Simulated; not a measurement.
# Zn: single points about a listed cell

Aim: see how energy, forces, stress and gap of Zn answer to moves of single atoms, further strains and shifts, distortions that keep the symmetry. Nothing is relaxed unless a step says so.

Computed with an electronic-structure code (DFT PBE, scalar-relativistic, plane waves, PAW, unless a step's input says otherwise).

1 further run of the same task is left out (set aside as unsound or not needed).

### Step 1. The system as given

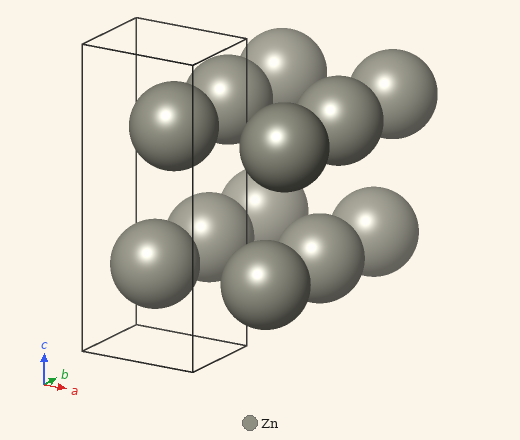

Start, viewed slightly off an axis; zinc grey. 2×3×1 cells are drawn.

Structure file:

```cif
data_structure
_symmetry_space_group_name_H-M 'P 1'
_symmetry_Int_Tables_number 1
_cell_length_a 2.6648
_cell_length_b 2.6648
_cell_length_c 4.9467
_cell_angle_alpha 90.000
_cell_angle_beta 90.000
_cell_angle_gamma 120.000
_cell_volume 30.42
loop_
_atom_site_label
_atom_site_type_symbol
_atom_site_fract_x
_atom_site_fract_y
_atom_site_fract_z
_atom_site_occupancy
Zn1 Zn 0.33333 0.66667 0.25000 1
Zn2 Zn 0.66667 0.33333 0.75000 1
```

The structure comes from the Crystallography Open Database.

### Step 2. One atom moved

Against the listed cell: atom 1 (Zn) moved by 0.09 Å.

The input, input.yaml:

```yaml
crystal:
  lattice:
    - [2.6647980532, 0.0, 0.0]
    - [-1.3323990266, 2.30778281, 0.0]
    - [0.0, 0.0, 4.9467]
  atoms:
    - { symbol: Zn, position: [0.3333333333, 0.6666666667, 0.2681939475] }
    - { symbol: Zn, position: [0.6666666667, 0.3333333333, 0.75] }
basis:
  ecutwfc: 420
kpoints:
  mp_grid: { grid: [15, 15, 8] }
hamiltonian:
  xc: pbe
scf:
  occupations: { method: gaussian, width: 0.1 }
output:
  forces: true
  stress: true
  eigenvalues: true
```

Launch:

```console
$ dft run input.yaml --threads 1 --pin off --max-ram 1331MiB --backend cpu --events-out ev --progress --plain --runs-dir out
```

Log, shortened:

```text
Warning: RAYON_NUM_THREADS=1 ignored (pool sized by the plan → 1); use --threads N
[...]
Pseudopotentials: kind: paw
Pseudopotential: Zn, paw, valence charge 12, recommended cutoff 420 eV (normal), Zn.paw
Functional definition: PBE
[...]
Crystal: 2 atoms, lattice volume = 30.421 Å³
Basis set: ecut = 420 eV, 611 PW (Γ), exchange–correlation on 36×36×72 points (8 copies of the dense FFT grid, shifted against one another)
Bands: 16, of which v1, the nominal top of the filled ones, is band 12 counted from 1 (11 counted from 0)
Symmetry: 12 space group operations
Space group: P-3m1 (ITA 164), of the structure as read, at distance tolerance 3.1e-5 Å
k-points: 192 of 1800
[...]
SCF iter   1: F=—  HF=-6638.049505 eV  |F-HF|=—  |Δ(HF+E_count)|=         —  Δρ=1.05e-3  dr2=2.00e-4  ethr=1.77e-3  ⟨swp⟩=5.1  Hψ=15030  notcnv=0
[...]
SCF iter   6: F=-6638.049755 eV  HF=-6638.049756 eV  |F-HF|=2.32e-8  |Δ(HF+E_count)|=   2.18e-7  Δρ=1.33e-5  dr2=2.46e-8  ethr=4.17e-10  ⟨swp⟩=3.8  Hψ=14269  notcnv=0
[...]
SCF converged after 6 iterations
Free energy (F): -6638.049755 eV
[...]
E sigma→0 (E₀):  -6638.048879 eV
Entropy (-TS):   -0.001752 eV (-0.876 meV/atom)
Fermi energy:    11.122421 eV
[...]
--- Forces (eV/Å), atoms counted from 1 ---
  atom   1  Zn     0.00000000     0.00000000    -0.22114044
  atom   2  Zn     0.00000000    -0.00000000     0.22114044
[...]
--- Stress (GPa, compression-positive) ---
       -1.486635       0.000000       0.000000
       -0.000000      -1.486635      -0.000000
        0.000000       0.000000       2.492469
  P = ⅓ Tr σ = -0.1603 GPa (-1.603 kbar)
--- Band table (eV; the first three rows and the last of 192) ---
  k-point 0: bands = ["0.6262", "2.4484", "3.1574", "3.3809", "3.3809", "3.4313", "3.4313", "3.7593", "3.7593", "3.9728", "3.9728", "7.4239", "8.0118", "24.6236", "28.1113", "28.3790"]
[...]
```

It took 6.2 s on 1 thread of an x86-64 CPU, shared host; peak memory 0.41 GiB.

### Step 3. Changed: ecutrho_ratio 9, dispersion d3bj, dr2_threshold 1.0e-09

Edit input.yaml of step 2 so:

```diff
@@ -10,2 +10,3 @@
   ecutwfc: 420
+  ecutrho_ratio: 9
 kpoints:
@@ -14,7 +15,9 @@
   xc: pbe
+  dispersion: d3bj
 scf:
   occupations: { method: gaussian, width: 0.1 }
+  convergence: { dr2_threshold: 1.0e-09 }
 output:
   forces: true
+  eigenvalues: true
   stress: true
-  eigenvalues: true
```

Launch:

```console
$ dft run input.yaml --threads 1 --pin off --max-ram 1331MiB --backend cpu --events-out ev --progress --plain --runs-dir out
```

Log, shortened:

```text
Warning: output.stress: scf.convergence.dr2_threshold = 1e-9 eV is looser than the 2e-10 eV advised for a printed stress (1e-10 eV for each atom of the cell: 2). What an SCF threshold leaves in a stress goes as its square root, and in the free energy as the threshold itself, and one [...]
Warning: RAYON_NUM_THREADS=1 ignored (pool sized by the plan → 1); use --threads N
[...]
[... 3 set-up lines as earlier in the session ...]
[...]
Crystal: 2 atoms, lattice volume = 30.421 Å³
Basis set: ecut = 420 eV, 611 PW (Γ), exchange–correlation on 54×54×100 points (8 copies of the dense FFT grid, shifted against one another)
Bands: 16, of which v1, the nominal top of the filled ones, is band 12 counted from 1 (11 counted from 0)
[... 2 set-up lines as earlier in the session ...]
k-points: 192 of 1800
[...]
SCF iter   1: F=—  HF=-6638.853941 eV  |F-HF|=—  |Δ(HF+E_count)|=         —  Δρ=1.06e-3  dr2=2.00e-4  ethr=1.77e-3  ⟨swp⟩=5.1  Hψ=15030  notcnv=0
[...]
SCF iter   9: F=-6638.854193 eV  HF=-6638.854193 eV  |F-HF|=2.66e-10  |Δ(HF+E_count)|=   1.14e-9  Δρ=1.21e-6  dr2=2.37e-10  ethr=4.17e-12  ⟨swp⟩=5.0  Hψ=12237  notcnv=0
[...]
SCF converged after 9 iterations
Free energy (F): -6638.854193 eV
[...]
E sigma→0 (E₀):  -6638.853317 eV
Entropy (-TS):   -0.001752 eV (-0.876 meV/atom)
Fermi energy:    11.122389 eV
[...]
--- Forces (eV/Å), atoms counted from 1 ---
  atom   1  Zn     0.00000000     0.00000000    -0.22402902
  atom   2  Zn     0.00000000    -0.00000000     0.22402902
[...]
--- Stress (GPa, compression-positive) ---
       -5.913776       0.000000       0.000000
        0.000000      -5.913776      -0.000000
        0.000000       0.000000      -1.782608
  P = ⅓ Tr σ = -4.5367 GPa (-45.367 kbar)
--- Band table (eV; the first three rows and the last of 192) ---
  k-point 0: bands = ["0.6262", "2.4484", "3.1573", "3.3807", "3.3807", "3.4312", "3.4312", "3.7592", "3.7592", "3.9727", "3.9727", "7.4239", "8.0118", "24.6236", "28.1113", "28.3790"]
[...]
```

Wall time 11 s (1 thread of an x86-64 CPU, shared host); peak memory 0.44 GiB.

| run | ending | energy change | pressure (GPa) | gap (eV) | force (eV/Å) | cycles | time |
| --- | --- | --- | --- | --- | --- | --- | --- |
| step 2 | converged | 0 | -0.2 | 0.00 | 0.22 | 6 | 6.2 s |
| variant | converged | -402.2 meV/atom (offset of the dispersion model) | -4.5 | 0.00 | 0.22 | 9 | 11 s |

Changing the numerical grids, dispersion term and convergence setting moves the energy by -402.2 meV/atom, and the pressure goes from -0.2 to -4.5 GPa. Cost: 9 SCF cycles against 6, 11 s against 6.2 s.

### Step 4. Forces of step 2

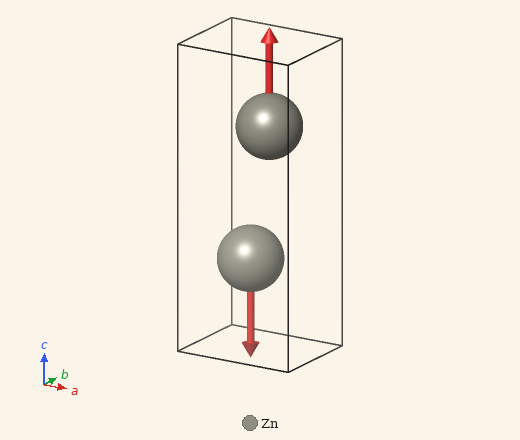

The distorted cell with the forces as red arrows; the longest stands for 0.22 eV/Å.

### Step 5. A distortion that keeps the symmetry

What differs from the listed cell: strain xx, yy, zz, yz, xz, xy = +0.7, +0.7, -5.3, +0.0, +0.0, +0.0 %.

The input, input.yaml:

```yaml
crystal:
  lattice:
    - [2.6829986239, 0.0, 0.0]
    - [-1.341499312, 2.3235449666, 0.0]
    - [0.0, 0.0, 4.683683961]
  atoms:
    - { symbol: Zn, position: [0.3333333333, 0.6666666667, 0.25] }
    - { symbol: Zn, position: [0.6666666667, 0.3333333333, 0.75] }
basis:
  ecutwfc: 420
kpoints:
  mp_grid: { grid: [18, 18, 8] }
hamiltonian:
  xc: pbe
scf:
  occupations: { method: gaussian, width: 0.1 }
output:
  forces: true
  stress: true
  eigenvalues: true
```

Launch:

```console
$ dft run input.yaml --threads 1 --pin off --max-ram 1331MiB --backend cpu --events-out ev --progress --plain --runs-dir out
```

Log, shortened:

```text
Warning: RAYON_NUM_THREADS=1 ignored (pool sized by the plan → 1); use --threads N
[...]
[... 3 set-up lines as earlier in the session ...]
[...]
Crystal: 2 atoms, lattice volume = 29.198 Å³
Basis set: ecut = 420 eV, 561 PW (Γ), exchange–correlation on 36×36×64 points (8 copies of the dense FFT grid, shifted against one another)
Bands: 16, of which v1, the nominal top of the filled ones, is band 12 counted from 1 (11 counted from 0)
Symmetry: 24 space group operations
Space group: P63/mmc (ITA 194), of the structure as read, at distance tolerance 3.1e-5 Å
k-points: 185 of 2592
[...]
SCF iter   1: F=—  HF=-6638.039759 eV  |F-HF|=—  |Δ(HF+E_count)|=         —  Δρ=1.07e-3  dr2=1.51e-4  ethr=1.77e-3  ⟨swp⟩=5.2  Hψ=14492  notcnv=0
[...]
SCF iter   6: F=-6638.040174 eV  HF=-6638.040174 eV  |F-HF|=1.05e-8  |Δ(HF+E_count)|=   2.23e-8  Δρ=6.77e-6  dr2=6.58e-9  ethr=3.30e-10  ⟨swp⟩=3.1  Hψ=12345  notcnv=0
[...]
SCF converged after 6 iterations
Free energy (F): -6638.040174 eV
[...]
E sigma→0 (E₀):  -6638.038664 eV
Entropy (-TS):   -0.003019 eV (-1.509 meV/atom)
Fermi energy:    11.764801 eV
[...]
--- Forces (eV/Å), atoms counted from 1 ---
  atom   1  Zn     0.00000000     0.00000000     0.00000000
  atom   2  Zn    -0.00000000    -0.00000000     0.00000000
[...]
--- Stress (GPa, compression-positive) ---
        1.599679       0.000000       0.000000
        0.000000       1.599679       0.000000
        0.000000       0.000000       2.730226
  P = ⅓ Tr σ = 1.9765 GPa (19.765 kbar)
--- Band table (eV; the first three rows and the last of 185) ---
  k-point 0: bands = ["0.9546", "3.0236", "3.7853", "3.9432", "3.9432", "4.0153", "4.0153", "4.2662", "4.2662", "4.5651", "4.5651", "8.1470", "9.4298", "27.7695", "28.2899", "28.2899"]
[...]
```

Run time: 10 s. Hardware: 1 thread of an x86-64 CPU, shared host; peak memory 0.41 GiB.

### Step 6. A distortion that keeps the symmetry

Against the listed cell: strain xx, yy, zz, yz, xz, xy = -2.6, -2.6, -5.6, +0.0, +0.0, +0.0 %.

Edit input.yaml of step 5 so:

```diff
@@ -2,5 +2,5 @@
   lattice:
-    - [2.6829986239, 0.0, 0.0]
-    - [-1.341499312, 2.3235449666, 0.0]
-    - [0.0, 0.0, 4.683683961]
+    - [2.5954866558, 0.0, 0.0]
+    - [-1.2977433279, 2.2477573791, 0.0]
+    - [0.0, 0.0, 4.669635333]
   atoms:
@@ -20 +20,5 @@
   eigenvalues: true
+  write_density: true
+  write_potential: true
+  elf: true
+  volumetric_format: npy
```

Launch:

```console
$ dft run input.yaml --threads 1 --pin off --max-ram 1331MiB --backend cpu --events-out ev --progress --plain --runs-dir out
```

Log, shortened:

```text
Warning: RAYON_NUM_THREADS=1 ignored (pool sized by the plan → 1); use --threads N
[...]
[... 3 set-up lines as earlier in the session ...]
[...]
Crystal: 2 atoms, lattice volume = 27.243 Å³
Basis set: ecut = 420 eV, 549 PW (Γ), exchange–correlation on 36×36×64 points (8 copies of the dense FFT grid, shifted against one another)
Bands: 16, of which v1, the nominal top of the filled ones, is band 12 counted from 1 (11 counted from 0)
[... 1 set-up line as earlier in the session ...]
Space group: P63/mmc (ITA 194), of the structure as read, at distance tolerance 3.0e-5 Å
k-points: 185 of 2592
[...]
SCF iter   1: F=—  HF=-6637.976936 eV  |F-HF|=—  |Δ(HF+E_count)|=         —  Δρ=1.14e-3  dr2=1.83e-4  ethr=1.77e-3  ⟨swp⟩=5.2  Hψ=14400  notcnv=0
[...]
SCF iter   6: F=-6637.977471 eV  HF=-6637.977471 eV  |F-HF|=6.59e-10  |Δ(HF+E_count)|=   1.11e-8  Δρ=1.68e-6  dr2=4.05e-10  ethr=6.38e-11  ⟨swp⟩=5.6  Hψ=18149  notcnv=0
[...]
SCF converged after 6 iterations
Free energy (F): -6637.977471 eV
[...]
E sigma→0 (E₀):  -6637.976425 eV
Entropy (-TS):   -0.002092 eV (-1.046 meV/atom)
Fermi energy:    12.911667 eV
[...]
--- Forces (eV/Å), atoms counted from 1 ---
  atom   1  Zn     0.00000000     0.00000000     0.00000000
  atom   2  Zn     0.00000000    -0.00000000     0.00000000
[...]
--- Stress (GPa, compression-positive) ---
        9.555477      -0.000000       0.000000
        0.000000       9.555477       0.000000
        0.000000       0.000000       9.787883
  P = ⅓ Tr σ = 9.6329 GPa (96.329 kbar)
--- Band table (eV; the first three rows and the last of 185) ---
  k-point 0: bands = ["1.4877", "3.7457", "4.6257", "4.8575", "4.8575", "4.9302", "4.9302", "5.2737", "5.2737", "5.5699", "5.5699", "8.7491", "10.2617", "28.4705", "30.9391", "30.9391"]
[...]
```

It took 12 s on 1 thread of an x86-64 CPU, shared host; peak memory 0.39 GiB.

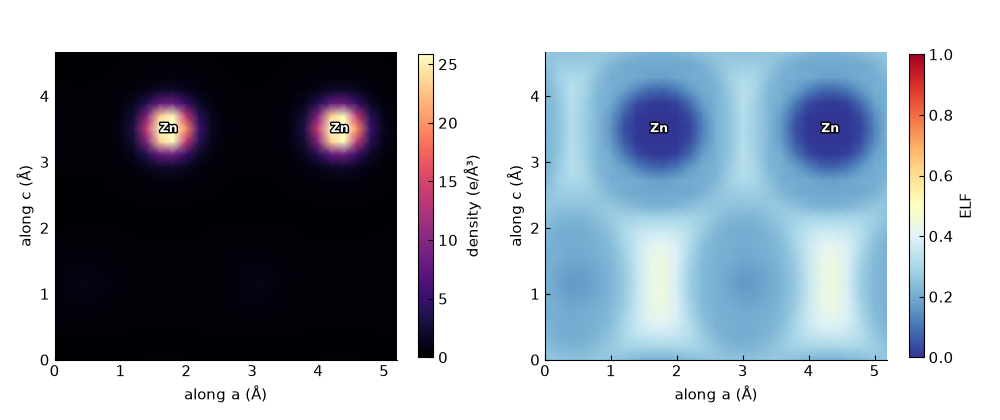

Density (left) and ELF (right) in a lattice plane of the grid's cell (edges 2.60 and 4.67 Å, at 0.333 of the third edge), which holds Zn. Only atoms in the plane are labelled; the density scale stops at 25.84 e/Å³. Both are smooth fields of the valence electrons: close to the nuclei they are not physical.

### Step 7. Results

```
step                                  case  energy (meV/atom)  pressure (GPa)  largest force (eV/Å)  gap on the mesh (eV)
   2                        one atom moved               +0.0            -0.2                  0.22                  0.00
   5  a distortion that keeps the symmetry              +5.1*             2.0                  0.00                  0.00
   6  a distortion that keeps the symmetry             +36.2*             9.6                  0.00                  0.00
```

Energies are counted from step 2, with the smearing taken to zero; a star marks another k mesh, which can shift energies by itself, so starred rows don't rank against the others. A gap of 0.00 means none on the mesh at this level.

In words: Among the distorted cells of the listed formula and level the largest force, 0.22 eV/Å, comes in step 2, shared by 2 atoms. The distorted cells of the listed formula and level show no gap on the mesh.
